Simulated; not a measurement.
# V_O (site 1) in ZnP2O6 (C2/c): charge-transition levels and formation energies

Wanted: the transition levels of a vacancy in ZnP2O6 (C2/c), from a cell of 72 host atoms with 1 O taken out.

Main program and level: unnamed code; place-levels on PBEsol runs: charge-transition levels and formation energies with image-charge correction and potential alignment at the atomic sites.

**1. The structure**

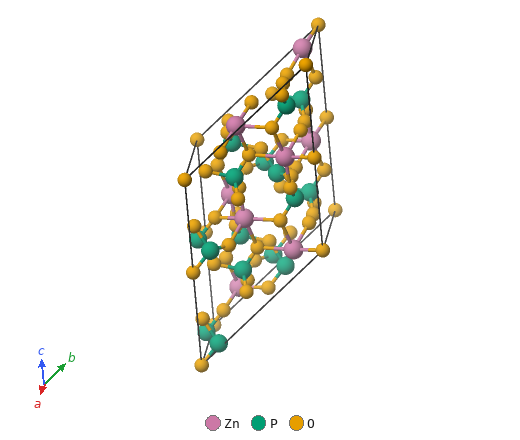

Start, viewed slightly off an axis; zinc pink, phosphorus teal, oxygen orange. Bonds to atoms that aren't drawn are left out. Some periodic images of atoms are drawn too.

The cell holds 71 atoms: 8 Zn, 16 P and 47 O. Its edges and angles: a = 10.196 Å, b = 9.464 Å, c = 13.214 Å, α = 50.2°, β = 61.9°, γ = 84.4°. It derives from ZnP2O6 (space group C2/c). Nearest the centre at fractional (0.479, 0.676, 0.447): P13 at 1.51 Å, Zn6 at 2.04 Å, Zn3 at 2.22 Å, O50 at 2.54 Å, O61 at 2.55 Å, O29 at 2.59 Å, O67 at 2.75 Å, O69 at 2.81 Å.

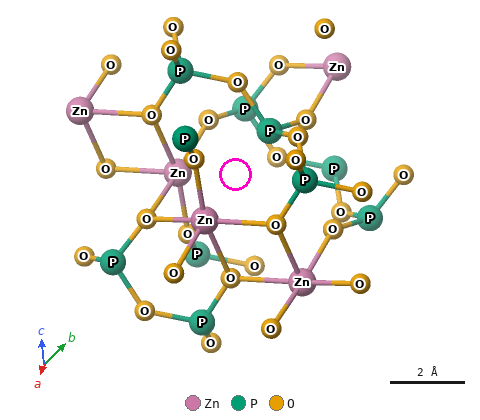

The atoms within 5 Å of the centre. A ring marks the centre wherever it is empty. Bonds to atoms that aren't drawn are left out.

The host's dielectric constants go in as inputs: (2.92, 3.00, 2.95) for the electrons alone, principal values (6.01, 7.97, 7.97) with the ions, from a response run on this crystal (DFPT, PBEsol) at that run's own cell.

The cell's shortest repeat is 9.5 Å.

**2. What was run first**

A transition level is the Fermi level at which two charge states cost the same, so each charge needs its own total energy, at its own relaxed structure.

Each atom starts 0.05 Å or so off its site in a random direction. Forces are taken at one point at (¼, ¼, ¼). The cell holds 1 electron more than the neutral one, with a uniform background that keeps it neutral on the whole. The electron count is odd, so at least one spin is unpaired; this run locks the moment at 1 μB.

The sampling was tested on the host first: at the k-points planned (1x1x1 shifted 0.25 0.25 0.25) its energy lies 0.001 eV an atom from the dense-mesh value, under the bound of 0.02 eV set for this test; that bounds the host's error, not the defect's.

One state's input; the others differ in charge, spin, start and seed, and in occupations where the table says so.

qm1_M1.relax/input.yaml reads:

```yaml
crystal:
  lattice:
    - [-1.57311879, 8.88955154, 4.73855647]
    - [8.20324943, 0.0, 4.7203215]
    - [9.77636822, 8.88955154, -0.01823498]
  atoms:
    - { symbol: Zn, position: [0.18413438, 0.06586562, 0.43413438] }
    - { symbol: Zn, position: [0.18413438, 0.06586562, 0.93413438] }
    - { symbol: Zn, position: [0.68413438, 0.56586562, 0.43413438] }
    - { symbol: Zn, position: [0.68413438, 0.56586562, 0.93413438] }
[... 2 atom lines left out ...]
    - { symbol: Zn, position: [0.81586562, 0.93413438, 0.06586562] }
    - { symbol: Zn, position: [0.81586562, 0.93413438, 0.56586562] }
[... 5 atom lines left out ...]
    - { symbol: P, position: [0.4399619, 0.81578982, 0.96996012] }
[... 4 atom lines left out ...]
    - { symbol: P, position: [0.78003988, 0.97571184, 0.3100381] }
    - { symbol: P, position: [0.78003988, 0.97571184, 0.8100381] }
[... 2 atom lines left out ...]
    - { symbol: P, position: [0.5600381, 0.18421018, 0.03003988] }
[... 5 atom lines left out ...]
    - { symbol: O, position: [0.35707653, 0.95037941, 0.39922367] }
    - { symbol: O, position: [0.35707653, 0.95037941, 0.89922367] }
[... 3 atom lines left out ...]
    - { symbol: O, position: [0.35077633, 0.4566796, 0.89292347] }
[... 4 atom lines left out ...]
    - { symbol: O, position: [0.64292347, 0.04962059, 0.10077633] }
    - { symbol: O, position: [0.64292347, 0.04962059, 0.60077633] }
[... 2 atom lines left out ...]
    - { symbol: O, position: [0.69737734, 0.64712822, 0.22947684] }
    - { symbol: O, position: [0.69737734, 0.64712822, 0.72947684] }
[... 6 atom lines left out ...]
    - { symbol: O, position: [0.59663666, 0.94198595, 0.40989306] }
[... 1 atom line left out ...]
    - { symbol: O, position: [0.15989306, 0.80148433, 0.34663666] }
[... 8 atom lines left out ...]
    - { symbol: O, position: [0.34010694, 0.69851567, 0.65336334] }
[... 5 atom lines left out ...]
    - { symbol: O, position: [0.52052316, 0.3239824, 0.55262266] }
[... 1 atom line left out ...]
    - { symbol: O, position: [0.30262266, 0.35287178, 0.77052316] }
    - { symbol: O, position: [0.80262266, 0.85287178, 0.27052316] }
    - { symbol: O, position: [0.80262266, 0.85287178, 0.77052316] }
  supercell: [1, 1, 1]
  defects: [{ vacancy: 44 }]
total_charge: -1
basis:
  ecutwfc: 420
  xc_grid: 2
hamiltonian:
  xc: pbesol
kpoints:
  mp_grid: { grid: [1, 1, 1], shift: [0.25, 0.25, 0.25] }
magnetization:
  spin_polarized: true
  initial_magnetization: 1
  spin_locking: { lock_magnetization: hard }
scf:
  occupations: { method: fixed }
  max_iter: 100
output:
  forces: true
  charged_corrections:
    epsilon: [2.92, 3.0, 2.95]
    static_epsilon: [[6.07, 0.0, -0.33], [0.0, 7.97, 0.0], [-0.33, 0.0, 7.91]]
relax:
  f_tol: 0.02
  max_steps: 80
  random_displacement: { amplitude: 0.05, seed: 1268 }
checkpoint:
  write: "../qm1_M1.relax.run"
  compress: false
  write_wavefunctions: true
  write_every: 100000
```

Started as:

```sh
dft run input.yaml --threads 4 --pin off --max-ram 7536MiB --backend cpu --events-out ev --progress --plain --runs-dir out
```

Defect states can disperse in a cell of this size, so the energy is taken again at a 2×2×2 shifted mesh, on the relaxed structure.

The run of this state that the levels use, under PBEsol:

qm1_M1.point/input.yaml reads:

```yaml
crystal:
  checkpoint: "../qm1_M1.relax.run"
  host: checkpoint
total_charge: -1
basis:
  ecutwfc: 420
  xc_grid: 2
hamiltonian:
  xc: pbesol
kpoints:
  mp_grid: { grid: [2, 2, 2], shift: [0.5, 0.5, 0.5] }
magnetization:
  spin_polarized: true
  initial_magnetization: 1
  spin_locking: { lock_magnetization: hard }
scf:
  occupations: { method: fermi_dirac, width: 0.01 }
  max_iter: 100
output:
  forces: true
  eigenvalues: true
  charged_corrections:
    epsilon: [2.92, 3.0, 2.95]
    static_epsilon: [[6.07, 0.0, -0.33], [0.0, 7.97, 0.0], [-0.33, 0.0, 7.91]]
    defect_position: [0.479477, 0.676018, 0.447377]
  eigenstates: { localisation: true }
  populations: true
  efg: {}
checkpoint:
  read: "../qm1_M1.relax.run"
  write: "../qm1_M1.point.run"
  compress: false
  write_wavefunctions: false
  write_every: 100000
```

Relaxations under PBEsol at one point at (¼, ¼, ¼); times on 4 threads of Arm Neoverse V2, shared host:

```
charge  moment (μB)  occupations    outcome  steps  largest displacement against the far atoms (Å)     time
    −1            1        fixed  converged     23                                            0.50  7.5 min
     0            0        fixed  converged     11                                            0.24  1.8 min
    +1            1        fixed  converged      8                                            0.19  2.7 min
    +2            0        fixed  converged     18                                            1.41  3.3 min
```

Single points under PBEsol at a 2×2×2 shifted mesh; times on 4 threads of Arm Neoverse V2, shared host:

```
charge  moment (μB)  occupations    outcome     time
    −1            1  fermi-dirac  converged  2.7 min
     0            0  fermi-dirac  converged     77 s
    +1            1  fermi-dirac  converged  2.4 min
    +2            0  fermi-dirac  converged     77 s
```

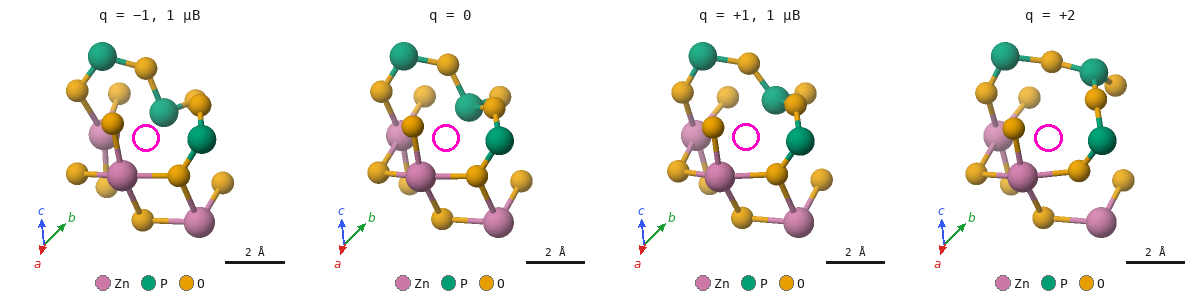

The structures near the centre after relaxation with PBEsol, by charge. A ring marks the centre wherever it is empty.

Distances (Å) from the ideal centre to the nearest atoms after relaxation with PBEsol:

```
charge  moment (μB)       1.       2.       3.      4.      5.      6.
    −1            1   P 1.08  Zn 1.92  Zn 2.32  O 2.40  O 2.43  O 2.69
     0            0   P 1.33  Zn 1.98  Zn 2.41  O 2.48  O 2.55  O 2.57
    +1            1   P 1.67  Zn 2.23  Zn 2.41  O 2.60  O 2.63  O 2.66
    +2            0  Zn 2.26  Zn 2.41   O 2.53  O 2.66  O 2.66  O 2.78
```

**3. Levels against the band edges, PBEsol**

A charged cell interacts with its images and the background, and its potential has another zero than the host's. place-levels removes the first by a point-charge model, screened by the static dielectric constant since the ions have relaxed around the charge, and the second by comparing potentials at atoms far from the defect.

The host is a run of the defect-free crystal in the same cutoffs, grids and k-points, so that basis and sampling errors cancel in part in the differences. Its band edges come from a run of the primitive cell that searches the zone for them. The host is run in a cell of 36 atoms on a matching mesh. Chemical potentials are energies per atom of O (O2 molecule), run with the same functional and cutoff.

levels.point.yaml reads:

```yaml
host:
  run: host.point.run
  levels_from: { run: edges.point.run }
states: [qm1_M1.point.run, q0.point.run, qp1_M1.point.run, qp2.point.run]
geometry_from:
  qm1_M1.point.run: qm1_M1.relax.run
  q0.point.run: q0.relax.run
  qp1_M1.point.run: qp1_M1.relax.run
  qp2.point.run: qp2.relax.run
  host.point.run: host.relax.run
chemical_potentials:
  O:
    energy: -558.282649
    dataset: "<sha256 of the dataset>"
epsilon: [2.92, 3.0, 2.95]
static_epsilon:
  - [6.07, 0.0, -0.33]
  - [0.0, 7.97, 0.0]
  - [-0.33, 0.0, 7.91]
vertical:
  - { from: qm1_M1.point.run, to: qm1_M1.point_neutral.run }
  - { from: qp1_M1.point.run, to: qp1_M1.point_neutral.run }
  - { from: qp2.point.run, to: qp2.point_neutral.run }
```

Started as:

```sh
dft place-levels levels.point.yaml -- --threads 4 --pin off --max-ram 7536MiB
```

Numbers of over 12 decimals in the logs are rounded to 6 here.

The program printed:

```text
[... repeated set-up lines and file paths are left out, and long positions are rounded to six places ...]
(+2/+1) 1.072 eV above the valence edge, 3.752 eV under the conduction edge; not on the lower envelope
(+1/0) 0.792 eV above the valence edge, 4.032 eV under the conduction edge; not on the lower envelope
(0/-1) 5.070 eV above the valence edge, in the conduction band
(+2/0) 0.932 eV above the valence edge, 3.892 eV under the conduction edge: charges between them are lowest nowhere
formation energy of charge +2: +2.152 eV with the Fermi level at the valence edge
formation energy of charge +1: +3.223 eV with the Fermi level at the valence edge
formation energy of charge 0: +4.015 eV with the Fermi level at the valence edge
formation energy of charge -1: +9.085 eV with the Fermi level at the valence edge
vertical -1 to 0: no energy, since no alignment is typed
  the change from vertical[0].from (qm1_M1.point.run) to vertical[0].to (qm1_M1.point_neutral.run): by its potential at epsilon [2.92, 3, 2.95] it stands at 0.404 0.722 0.474, with an rms radius of about 2.0 Å (1.3 1.4 0.7 Å across the planes of the cell's [...]
vertical +1 to 0: no energy, since no alignment is typed
  the change from vertical[1].from (qp1_M1.point.run) to vertical[1].to (qp1_M1.point_neutral.run): by its potential at epsilon [2.92, 3, 2.95] it stands at 0.426 0.789 0.464, with an rms radius of about 1.4 Å (0.9 1.0 0.5 Å across the planes of the cell's [...]
vertical +2 to 0: no energy, since no alignment is typed
  the change from vertical[2].from (qp2.point.run) to vertical[2].to (qp2.point_neutral.run): by its potential at epsilon [2.92, 3, 2.95] it stands at 0.462 0.103 0.536, with an rms radius of about 4.1 Å (2.2 3.0 1.7 Å across the planes of the cell's [...]
  edges by pbesol of host.levels_from (edges.point.run), its mesh sampled to repeats of 29.96 Å (the valence edge +0.046 eV and the conduction edge -0.388 eV from those of the host's own run), gap 4.823 eV; the host is sampled to repeats of 20.39 Å
  the defect's cells are sampled to repeats of 20.39 Å, like sampling
  charge +2: -64484.1155 eV with its correction of +0.827 eV, at epsilon [[6.07, 0, -0.33], [0, 7.97, 0], [-0.33, 0, 7.91]], aligned at sites: -0.1895 eV, mean over 34 atomic sites at or beyond 4.73 Å from the defect at [0.4795, 0.6760, 0.4474], with [...]
  charge +1: -64478.7235 eV with its correction of +0.162 eV, at epsilon [[6.07, 0, -0.33], [0, 7.97, 0], [-0.33, 0, 7.91]], aligned at sites: -0.1400 eV, mean over 34 atomic sites at or beyond 4.73 Å from the defect at [0.4795, 0.6760, 0.4474], with [...]
  charge 0: +0.000 eV for its dipole among its images, +0.013 omitted
  charge -1: -64464.2209 eV with its correction of +0.372 eV, at epsilon [[6.07, 0, -0.33], [0, 7.97, 0], [-0.33, 0, 7.91]], aligned at sites: -0.0700 eV, mean over 34 atomic sites at or beyond 4.73 Å from the defect at [0.4795, 0.6760, 0.4474], with [...]
  of states[3] (qp2.point.run): it parts from the run at its places by a charge that spreads by about 3 Å along one vector (1.2 Å or more is wide), by its potential at epsilon [2.92, 3, 2.95], taken for that of held ions (one typed too small widens it), where [...]
  of states[2] (qp1_M1.point.run): its displacements don't fall off away from the defect: farther atoms stand 0.043 Å off the host's places. [...]
  of states[1] (q0.point.run): its displacements don't fall off away from the defect: farther atoms stand 0.032 Å off the host's places. [...]
  of states[0] (qm1_M1.point.run): it parts from the run at its places by a charge that spreads by about 1.4 Å along one vector (1.2 Å or more is wide), by its potential at epsilon [2.92, 3, 2.95], taken for that of held ions (one typed too small widens it), [...]
  of vertical[0].from (qm1_M1.point.run): it parts from the run at its places by a charge that spreads by about 1.4 Å along one vector (1.2 Å or more is wide), by its potential at epsilon [2.92, 3, 2.95], taken for that of held ions (one typed too small [...]
  of vertical[1].from (qp1_M1.point.run): its displacements don't fall off away from the defect: farther atoms stand 0.043 Å off the host's places. [...]
  of vertical[1].to (qp1_M1.point_neutral.run): its displacements don't fall off away from the defect: farther atoms stand 0.043 Å off the host's places. [...]
  of vertical[2].from (qp2.point.run): it parts from the run at its places by a charge that spreads by about 3 Å along one vector (1.2 Å or more is wide), by its potential at epsilon [2.92, 3, 2.95], taken for that of held ions (one typed too small widens [...]
```

It took 0.4 s on 4 threads of Arm Neoverse V2, shared host.

Under PBEsol the gap is 4.82 eV, (+2/+1) 1.07, (+1/0) 0.79, (0/−1) 5.07 (outside the gap) eV; the steps are inverted, so the lowest state changes at (+2/0) 0.93 eV.

Levels between the charges placed, in eV above the valence top:

```
        gap (eV)  (+2/+1)  (+1/0)  (0/−1)
PBEsol      4.82     1.07    0.79    5.07
```

Corrections by state:

```
charge  moment (μB)  image terms and alignment (eV)  band filling (eV)                               ε used  over the lowest of its charge, as the program ranks them, band filling apart (eV)
    +2          0.0                           0.827                  -  principal values (6.01, 7.97, 7.97)                                                                              0.000
    +1          1.0                           0.162                  -  principal values (6.01, 7.97, 7.97)                                                                              0.000
     0          0.0                           0.000                  -                                    -                                                                              0.000
    −1          1.0                           0.372                  -  principal values (6.01, 7.97, 7.97)                                                                              0.000
```

The charged structures listed were also run neutral, and place-levels reads from each pair, by the potential or the spins, how wide the charge is by which they differ; that can be the carrier of either run.

```
charge  rms radius (Å)  spread where it is widest against the cell (Å)  wide from (Å)  reading
    +2             4.1                                            2.95           1.20     wide
    +1             1.4                                            0.96           1.20   narrow
    −1             2.0                                            1.41           1.20     wide
```

The neutral runs of these pairs need not share the spin of the lowest neutral state, and very wide values only mean spread over the cell.

From the program's caveats on the states, each cut to its opening words:

- charge +2: it parts from the run at its places by a charge that spreads by about 3 Å along one vector (1.2 Å or more is wide), by its potential at epsilon [2.92, 3, [...]
- charge +2: the far atoms show a dipole or second moment of the defect's charge, for which the correction takes or leaves out 0.525 eV: further moments aren't read, and [...]
- charge +1 (1 μB): its displacements don't fall off away from the defect: farther atoms stand 0.043 Å off the host's places
- charge 0: its displacements don't fall off away from the defect: farther atoms stand 0.032 Å off the host's places
- charge −1 (1 μB): it parts from the run at its places by a charge that spreads by about 1.4 Å along one vector (1.2 Å or more is wide), by its potential at epsilon [2.92, 3, [...]

Chemical potentials of the elements' reference phases, run alike. Formation energy by charge state (elemental references; gap 4.82 eV):

```
charge  at valence top (eV)  at conduction bottom (eV)  correction included (eV)
    +2                 2.15                      11.80                      0.83
    +1                 3.22                       8.05                      0.16
     0                 4.02                       4.02                      0.00
    −1                 9.09                       4.26                      0.37
```

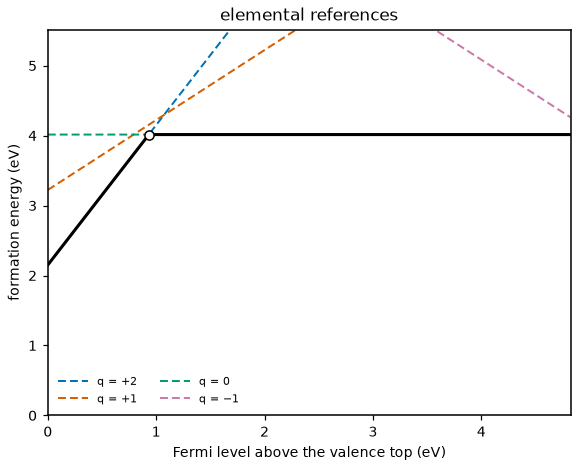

Formation energy against Fermi level; the thick line follows the lowest charge state and circles mark the transition levels.

Charge transition levels, in eV, zero at the valence-band top of the host:

```
      conduction bottom  valence top
V_O1               4.82         0.00
```

```
       level  energy (eV)
V_O1  (+2/0)         0.93
V_O1  (0/−1)         5.07
```

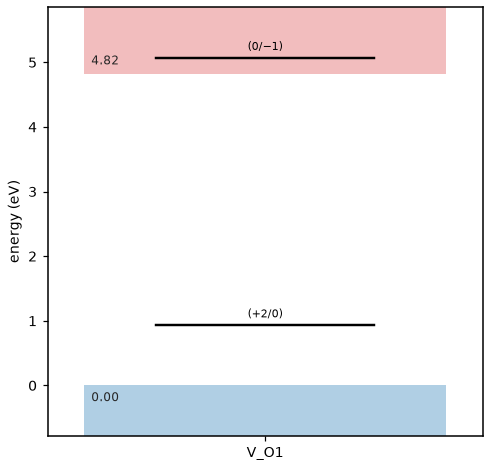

Charge transition levels. Shaded: valence and conduction bands.

(Continued in part 2 of 2.)

[Logs are printed without paths, hosts, clocks, repeated set-up lines and the standing remarks that a program may print on its own settings, such as how far it seeks lower states.]

[Hosts, paths, dates, database ids (printed as entryN), source tags and the programs' standing remarks are cut or masked in the printed files.]

[Where a table of states has a column of steps, it counts the stored structures, which are thinned; the runs took as many ionic steps or more.]

[A defect's name tells the site on which it was built; relaxed atoms can leave that site.]

[For some hosts the program warned that the k-mesh of the response run may be too coarse for force constants and the static dielectric constant; such warnings are not shown here.]
